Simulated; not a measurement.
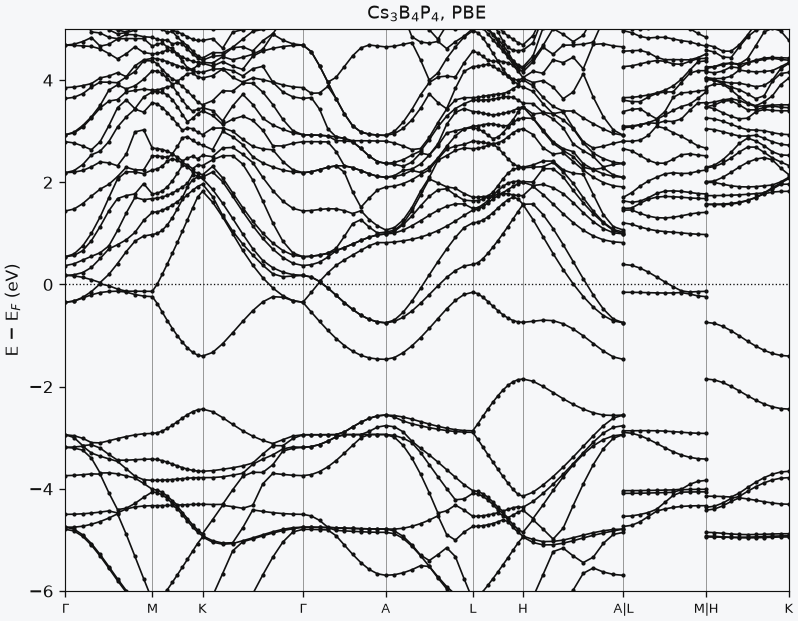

Band structure. Energies are counted from the Fermi level.

Question: Which Bravais lattice do the labels of the path belong to?

Answer: A hexagonal (primitive) lattice: the path Γ–M–K–Γ–A–L–H–A|L–M|H–K runs through the special points of its Brillouin zone.

Calculation on Cs$_{3}$B$_{4}$P$_{4}$, space group P-6m2 (No. 187), 11 atoms in the cell.

Level of theory: DFT PBE, scalar-relativistic, plane waves, PAW, no spin polarisation, 6×6×6 k mesh, 420 eV cutoff.

Question: Does this material conduct, going by its bands?

Answer: A metal: 2 bands cross the Fermi level along this path.

Question: Which levels at K lie nearest to the Fermi level?

Answer: At K the nearest levels lie 1.40 eV below and 1.82 eV above the Fermi level.

The structure is an invented one, so it need not be a known or stable phase.

Cost: the PBE single point behind this (11 atoms in its input) needed 4.4 min (wall time) on one thread of Intel Xeon at 2.5 GHz (Skylake/Cascade Lake), with a peak memory of 0.95 GiB. The host was shared, and the program was a development build.
